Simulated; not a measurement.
# Optical-spectrum calculation, with input and output: SnO$_{2}$

System: SnO$_{2}$ (Pbcn, 12 atoms in the cell).
Method: DFT LDA, scalar-relativistic, plane waves, PAW, no spin polarisation.

The structure derives from a Materials Project entry. It belongs to a series of runs on one base structure; here: independent-particle dielectric function. Figures and captions count atoms from 1; the log counts them from 0 in places.

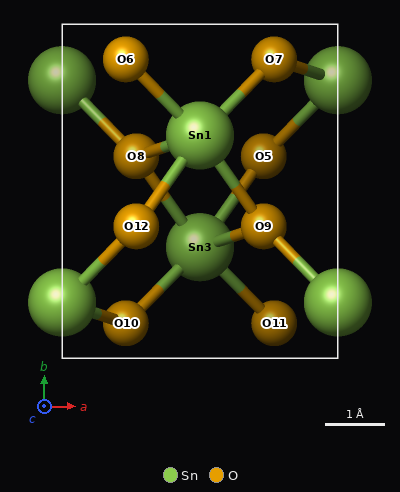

Figure 1. The input geometry (ball-and-stick view of the cell of the calculation, along the c axis; atoms are numbered from 1 in the order of the input). An atom can appear more than once, as a periodic image. Near neighbours in the periodic cell (some may lie outside the picture): Sn has 6 O at 2.02 to 2.09 Å; O has 3 Sn at 2.02 to 2.09 Å.

## Results in brief

```csv
quantity,value
outcome,converged
space group (tolerance 0.01 Å),Pbcn (60)
electrons treated,104
free energy,−27960.5810 eV
Fermi energy,9.992 eV
gap on the k-point mesh,1.50 eV
hardware,"4 threads of Intel Xeon (Granite Rapids), 32 GiB of memory available, shared host"
wall time,2.1 min (CPU time 8.1 min)
peak memory,6.6 GiB
```

## The input
```yaml
crystal:
  lattice:
    - [4.7034079188, 0.0, 0.0]
    - [0.0, 5.6949749535, 0.0]
    - [0.0, 0.0, 5.2042381974]
  atoms:
    - { symbol: Sn, position: [0.5, 0.6673127867, 0.75] }
    - { symbol: Sn, position: [0.0, 0.8326872133, 0.25] }
    - { symbol: Sn, position: [0.5, 0.3326872133, 0.25] }
    - { symbol: Sn, position: [0.0, 0.1673127867, 0.75] }
    - { symbol: O, position: [0.7310009882, 0.6049075021, 0.0776503296] }
    - { symbol: O, position: [0.2310009882, 0.8950924979, 0.9223496704] }
    - { symbol: O, position: [0.7689990118, 0.8950924979, 0.5776503296] }
    - { symbol: O, position: [0.2689990118, 0.6049075021, 0.4223496704] }
    - { symbol: O, position: [0.7310009882, 0.3950924979, 0.5776503296] }
    - { symbol: O, position: [0.2310009882, 0.1049075021, 0.4223496704] }
    - { symbol: O, position: [0.7689990118, 0.1049075021, 0.0776503296] }
    - { symbol: O, position: [0.2689990118, 0.3950924979, 0.9223496704] }
basis:
  ecutwfc: 420
kpoints:
  mp_grid: { grid: [6, 6, 6] }
hamiltonian:
  xc: lda
scf:
  occupations: { method: gaussian, width: 0.01 }
  n_extra_bands: 48
output:
  eigenvalues: true
  optics: { e_range: [0, 14], sigma: 0.1, nscf_kmesh: { grid: [10, 8, 10] } }
checkpoint:
  read: start.run
  write: ck
  compress: false
  write_wavefunctions: false
  write_every: 100000
```

Run as:
```bash
dft run input.yaml --threads 4 --pin off --max-ram 12288MiB --backend cpu --events-out ev --progress --plain --runs-dir out
```

## What the program printed
```
scf.n_extra_bands = 48 over 52 filled bands (N_el = 104.0): the run solves 100 bands
Engine: dft, x86_64-unknown-linux-gnu
Pseudopotentials: kind: paw
Pseudopotential: Sn, paw, valence charge 14, recommended cutoff 420 eV (normal), Sn.paw
Pseudopotential: O, paw, valence charge 6, recommended cutoff 420 eV (normal), O.paw
Functional definition: SPW92
  exchange = slater_x
  correlation = pw_c
Crystal: 12 atoms, lattice volume = 139.400 Å³
Basis set: ecut = 420 eV, 2709 PW (Γ)
Bands: 100, of which v1, the nominal top of the filled ones, is band 52 counted from 1 (51 counted from 0)
Symmetry: 8 space group operations
Space group: Pbcn (ITA 60), of the structure as read, at distance tolerance 5.2e-5 Å
k-points: 64 of 216
Non-local potential: Sn, projectors of the file, l = 0: 2, l = 1: 2, l = 2: 2, l = 3: 2
Non-local potential: O, projectors of the file, l = 0: 2, l = 1: 2, l = 2: 1
PAW form: soft (Blöchl's): semilocal exchange-correlation on the pseudo side does not see the compensation charge
PAW frozen core: Sn, regenerated for the run's functional, and the local potential with it (the file was generated under x = pbe(κ = 0.804, μ = 0.2195149727645171), c = pbe(β = 0.06672455060314922))
PAW frozen core: O, regenerated for the run's functional, and the local potential with it (the file was generated under x = pbe(κ = 0.804, μ = 0.2195149727645171), c = pbe(β = 0.06672455060314922))
PAW one-centre angular grid: Sn, 590 points (default); XC on 64 Gauss nodes
PAW one-centre angular grid: O, 110 points (default); XC on 64 Gauss nodes
Initial density: read from a saved state, or passed on in memory by an earlier SCF of this step, an earlier step, the calling program or the single point that the run made first
Initial wavefunctions: pseudopotential atomic-orbital guess
Functional: x = slater, c = lda
iter 1 solved again at ethr=2.38e-8 eV; its pass at ethr=3.10e-3 eV (dr2=2.47e-5 eV) is discarded
SCF iter   1: F=—  HF=-27960.581013 eV  |F-HF|=—  |Δ(HF+E_count)|=         —  Δρ=1.62e-7  dr2=1.30e-11  ethr=2.38e-8  ⟨swp⟩=10.3  Hψ=55404  notcnv=0  defer=16
eigensolver tolerance schedule: the retry pair's looser diagonalisation over-reported the residual by 1901043.09 of it (diagonalisation noise at an unbounded share of the residual, at the tolerance the schedule requests for it); recorded, not acted on — ethr = c·dr2/N_el stays at c = 1.0e-1
preconditioner: auto → Resta (q_TF=auto, 2.598 Å⁻¹)  ε∞=2.4  [insulator: Δε(μ)=1.505 eV  Ē_g=27.351 eV  σ=0.010 eV  W_gap=1.00  n_scr=38 (ndim 8)  ℏωp=32.1 eV  f_vac=0.022  D(μ)=0.00/eV (n_scr^D=0)  ε∞_Penn≈2.4]
SCF iter   2: F=—  HF=-27960.581014 eV  |F-HF|=—  |Δ(HF+E_count)|=   1.25e-6  Δρ=1.50e-7  dr2=1.68e-11  ethr=1.00e-12  ⟨swp⟩=2.9  Hψ=11243  notcnv=0  defer=10
SCF iter   3: F=-27960.581014 eV  HF=-27960.581014 eV  |F-HF|=1.46e-11  |Δ(HF+E_count)|=  7.28e-12  Δρ=8.64e-8  dr2=4.59e-12  ethr=1.00e-12  ⟨swp⟩=5.8  Hψ=20140  notcnv=0
SCF 1 converged in 3 iterations: F = -27960.581014 eV  dr2 = 4.59e-12
  greatest PAW one-centre occupation: 0.997 electrons in one spin orbital (limit 2), on the Sn atom at site 3 (counted from 0), in its partial waves of l = 2
NSCF: frozen V_eff on 180 k-points
Optics k sum: 0 of 180 k-points
Optics k sum: 9 of 180 k-points
Optics k sum: 18 of 180 k-points
Optics k sum: 27 of 180 k-points
Optics k sum: 36 of 180 k-points
Optics k sum: 45 of 180 k-points
Optics k sum: 54 of 180 k-points
Optics k sum: 63 of 180 k-points
Optics k sum: 72 of 180 k-points
Optics k sum: 81 of 180 k-points
Optics k sum: 90 of 180 k-points
Optics k sum: 99 of 180 k-points
Optics k sum: 108 of 180 k-points
Optics k sum: 117 of 180 k-points
Optics k sum: 126 of 180 k-points
Optics k sum: 135 of 180 k-points
Optics k sum: 144 of 180 k-points
Optics k sum: 153 of 180 k-points
Optics k sum: 162 of 180 k-points
Optics k sum: 171 of 180 k-points
Optics k sum: 180 of 180 k-points
Optics k sum: 0 of 180 k-points
Optics k sum: 9 of 180 k-points
Optics k sum: 18 of 180 k-points
Optics k sum: 27 of 180 k-points
Optics k sum: 36 of 180 k-points
Optics k sum: 45 of 180 k-points
Optics k sum: 54 of 180 k-points
Optics k sum: 63 of 180 k-points
Optics k sum: 72 of 180 k-points
Optics k sum: 81 of 180 k-points
Optics k sum: 90 of 180 k-points
Optics k sum: 99 of 180 k-points
Optics k sum: 108 of 180 k-points
Optics k sum: 117 of 180 k-points
Optics k sum: 126 of 180 k-points
Optics k sum: 135 of 180 k-points
Optics k sum: 144 of 180 k-points
Optics k sum: 153 of 180 k-points
Optics k sum: 162 of 180 k-points
Optics k sum: 171 of 180 k-points
Optics k sum: 180 of 180 k-points
SCF converged after 3 iterations
Free energy (F): -27960.581014 eV
Harris-Foulkes:  -27960.581014 eV  (|F-HF|=1.46e-11)
Internal energy: -27960.581014 eV  (E = F + TS)
E sigma→0 (E₀):  -27960.581014 eV
Fermi energy:    9.991561 eV
--- Per-component energies (eV) ---
  E_band       = -217.208109
  E_kinetic    = 2163.587104
  E_local      = -5495.349745  (includes V_loc(G=0)·N_el)
  E_nonlocal   = 301.963286
  E_hartree    = 2865.649005
  E_xc         = -2084.642286
  E_vxc        = -1129.680198  (∫ρ·V_xc dr)
  E_paw        = -17205.122202  (= ΣΔE_a)
  E_vpaw       = -1789.046636  (= ΣTr[D̂ρ^β])
  E_aug_tail   = 0.020006  (compensation charges beyond the density's cutoff)
  E_ewald      = -8509.161145
  E_core_change = 2.474965  (= ΣΔE_core)
  E_smearing   = -0.000000  (= −TS)
  E_closure    = 0.000000  (closes the sum)
  Σ components = -27960.581014   (vs F -27960.581014, Δ=0.00e0)
--- Band table (eV; the first three rows and the last of 64) ---
  k-point 0: bands = ["-11.3211", "-11.1864", "-11.0967", "-10.7856", "-10.6457", "-10.4850", "-10.3697", "-10.3552", "-10.3115", "-10.2662", "-10.2480", "-10.2361", "-10.2050", "-10.1995", "-10.1571", "-10.1447", "-10.1383", "-10.1341", "-10.1209", "-10.1019", "-9.3824", "-7.5658", "-7.3030", "-7.2191", "-6.9070", "-5.6705", "-5.6090", "-5.4449", "1.2884", "2.2972", "2.4553", "4.0042", "4.3988", "4.7179", "4.9706", "6.2157", "6.2194", "6.3052", "6.4099", "7.0313", "7.1953", "7.1995", "7.7757", "7.8574", "8.1111", "8.3359", "8.6375", "8.6401", "8.6575", "9.0685", "9.1142", "9.2393", "10.7438", "15.4784", "15.5215", "16.0107", "16.2206", "17.1657", "17.9378", "19.2798", "19.3238", "19.4017", "20.0067", "20.4266", "20.5734", "20.6136", "20.7220", "21.5237", "21.8629", "21.8902", "21.8962", "22.1414", "22.8085", "22.8548", "25.3371", "25.4233", "26.2698", "26.3068", "27.5027", "27.6460", "27.9938", "28.5944", "29.1387", "29.2388", "29.9111", "30.0034", "30.1459", "30.1587", "30.9945", "31.6210", "31.8794", "31.8944", "32.3037", "32.9141", "32.9817", "33.1719", "33.6117", "34.2301", "34.4154", "34.7737"]
  k-point 1: bands = ["-11.2731", "-11.2296", "-11.1768", "-10.6730", "-10.5731", "-10.4773", "-10.4478", "-10.3623", "-10.3132", "-10.2660", "-10.2479", "-10.2400", "-10.2297", "-10.2054", "-10.1830", "-10.1411", "-10.1241", "-10.1204", "-10.1190", "-10.1078", "-9.2934", "-7.7368", "-7.2530", "-7.1446", "-6.9963", "-5.6164", "-5.5791", "-5.5335", "1.3479", "2.3102", "2.5343", "4.1487", "4.6277", "4.7871", "4.8827", "5.5550", "5.9643", "6.2002", "6.6831", "6.9420", "7.0151", "7.7373", "7.7951", "7.9142", "8.0839", "8.2605", "8.5153", "8.6077", "8.6399", "9.0689", "9.1171", "9.1504", "11.3988", "15.3551", "15.4688", "16.0471", "16.4180", "17.1506", "17.4748", "18.6819", "19.2829", "19.5577", "19.9001", "20.4485", "20.5878", "21.1048", "21.1178", "21.3717", "21.7127", "21.9932", "22.0294", "22.0580", "22.8020", "22.9703", "25.0582", "25.4363", "25.6080", "26.7466", "26.7687", "27.5857", "27.9331", "28.5094", "29.0821", "29.1354", "29.6223", "29.9792", "30.5490", "31.0426", "31.1789", "31.6671", "31.7689", "32.2119", "32.5787", "32.6875", "32.8766", "33.5310", "33.5759", "34.2021", "34.3686", "34.5853"]
  k-point 2: bands = ["-11.2958", "-11.2764", "-11.1336", "-10.6653", "-10.4930", "-10.4549", "-10.4348", "-10.3867", "-10.3170", "-10.2799", "-10.2619", "-10.2539", "-10.2144", "-10.2068", "-10.2047", "-10.1549", "-10.1259", "-10.1223", "-10.1142", "-10.1083", "-9.0308", "-8.1494", "-7.3083", "-7.1719", "-6.7457", "-5.8145", "-5.5265", "-5.5197", "1.5141", "2.0307", "3.2220", "4.3487", "4.6810", "4.9462", "5.1574", "5.2045", "5.4386", "5.5841", "6.0370", "7.1934", "7.2205", "7.3840", "8.0408", "8.1244", "8.1916", "8.3500", "8.5136", "8.5345", "8.7748", "9.0694", "9.0859", "9.1103", "12.5990", "14.7665", "15.4349", "15.6871", "16.9704", "17.3339", "17.4112", "17.6835", "18.5050", "19.6829", "20.3645", "20.6228", "20.7258", "21.2861", "21.3276", "21.3968", "21.4276", "21.8383", "22.1279", "22.4086", "22.8226", "23.3977", "24.4124", "25.1169", "25.4310", "25.6446", "27.0843", "27.3250", "27.8297", "28.3420", "28.5939", "29.2557", "29.6542", "30.0536", "30.9543", "31.0169", "31.3125", "31.9844", "32.2863", "32.4114", "32.4481", "32.5626", "32.9072", "33.6984", "34.4018", "34.6447", "34.8400", "34.9033"]
  k-point 63: bands = ["-11.1260", "-11.1260", "-11.1260", "-11.1260", "-10.5177", "-10.5177", "-10.5177", "-10.5177", "-10.2930", "-10.2930", "-10.2930", "-10.2930", "-10.1581", "-10.1581", "-10.1581", "-10.1581", "-10.1215", "-10.1215", "-10.1215", "-10.1215", "-7.5085", "-7.5085", "-7.5085", "-7.5085", "-6.3982", "-6.3982", "-6.3982", "-6.3982", "3.0096", "3.0096", "3.0096", "3.0096", "5.2300", "5.2300", "5.2300", "5.2300", "5.9143", "5.9143", "5.9143", "5.9143", "7.6254", "7.6254", "7.6254", "7.6254", "8.1858", "8.1858", "8.1858", "8.1858", "8.8632", "8.8632", "8.8632", "8.8632", "14.7352", "14.7352", "14.7352", "14.7352", "17.8805", "17.8805", "17.8805", "17.8805", "20.1211", "20.1211", "20.1211", "20.1211", "20.8988", "20.8988", "20.8988", "20.8988", "22.3542", "22.3542", "22.3542", "22.3542", "23.2485", "23.2485", "23.2485", "23.2485", "26.3476", "26.3476", "26.3476", "26.3476", "28.0914", "28.0914", "28.0914", "28.0914", "29.3172", "29.3172", "29.3172", "29.3172", "31.4519", "31.4519", "31.4519", "31.4519", "32.8982", "32.8982", "32.8982", "32.8982", "35.2938", "35.2938", "35.2938", "35.2938"]
```

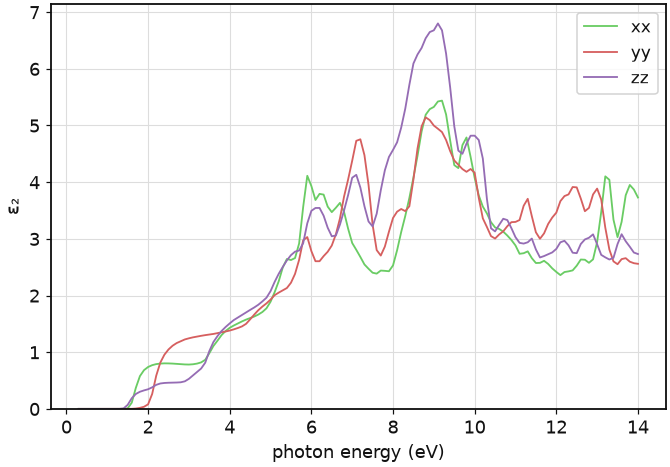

Figure 2. Imaginary part of the dielectric function from interband transitions of independent particles. Its largest value, about 5.7 on average over the axes, is at 9.1 eV.

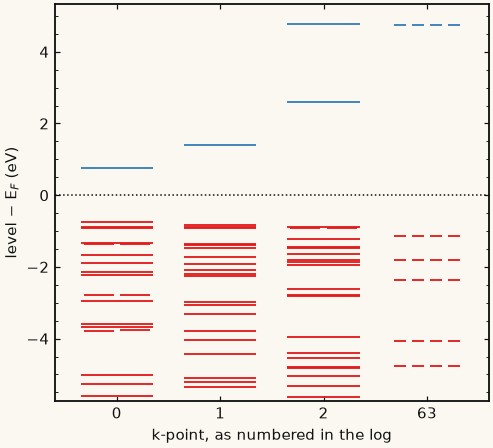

Figure 3. Kohn–Sham levels near the Fermi level (dotted) at the few k-points that the log prints; levels within 0.02 eV of each other stand side by side. Among these points the highest filled and lowest empty levels are 1.50 eV apart, which is the gap on the mesh.
